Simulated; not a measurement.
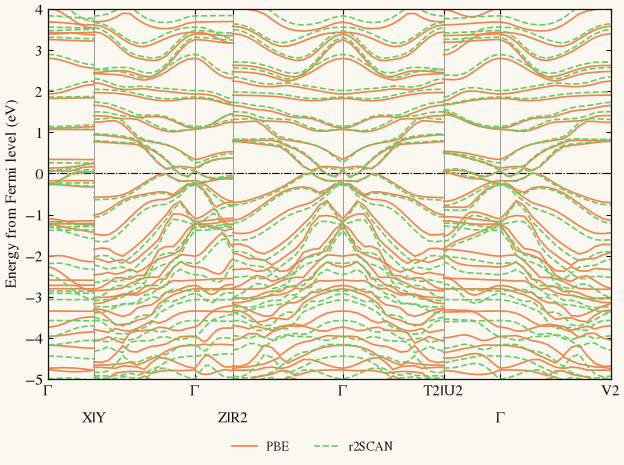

Band structures of V$_{2}$MoS$_{6}$, space group P-1 (No. 2), 9 atoms in the cell, by two methods on the same cell. Each is counted from its own Fermi level.

Question: How do the methods compare?

Answer: Both give a metal. The 8 bands that come within 1 eV of the Fermi level differ by 0.07 eV on average and by 0.19 eV at most (between Γ and V2).

Settings. PBE: DFT PBE, scalar-relativistic, plane waves, PAW, no spin polarisation, 12×6×6 k mesh, 420 eV cutoff. r2SCAN: DFT r2SCAN, scalar-relativistic, plane waves, PAW, no spin polarisation, 12×6×6 k mesh, 500 eV cutoff, Gaussian smearing of 0.1 eV.

The run has no spin polarisation, so a magnetic state may lie lower. The structure is an invented one, so it need not be a known or stable phase.

Timing: of two timed runs behind this (inputs of 9 atoms), the shorter needed 2.6 min of wall time and the longer 3.4 min, on 4 threads of Intel Xeon at 2.7 GHz. The hosts were shared, so the times are rough. The program was a development build.
